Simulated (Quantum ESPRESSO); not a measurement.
# Ag: zone-centre modes as displacements

Ag, hexagonal, space group P6₃/mmc (No. 194). Drawn are two of the zone-centre modes. The arrows give direction and relative size of each atom's displacement. Modes computed with LDA in Quantum ESPRESSO by linear response (a plane-wave cutoff of 544 eV and 15 × 15 × 4 k-points), at the computed lattice constants.

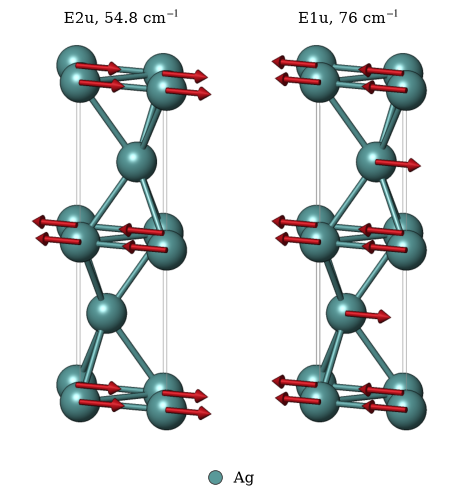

- The E2u mode at 54.8 cm⁻¹ is twofold, so the motion can also point elsewhere.
- The E1u mode at 76 cm⁻¹ is twofold, so the motion can also point elsewhere.

Ag normally takes another structure (Fm3̄m).

The underlying crystal structure is not the ambient form of Ag, or its cell was measured under non-ambient conditions.

Wall times in the study that this comes from, which may hold more runs than are used here (LDA, Ag, 4 atoms, k-mesh 15×15×4, cutoff 40 Ry), all on 4 MPI ranks of Arm Neoverse V1, shared host:

| program | run | wall time |
| --- | --- | --- |
| Quantum ESPRESSO's pw.x | SCF | 25 s |
| Quantum ESPRESSO's ph.x | phonons by linear response | 9.8 min |

Each time is that of one step. Some steps read the files of earlier runs, which need not all be listed here.

[This study's Quantum ESPRESSO runs used version 7.5.]
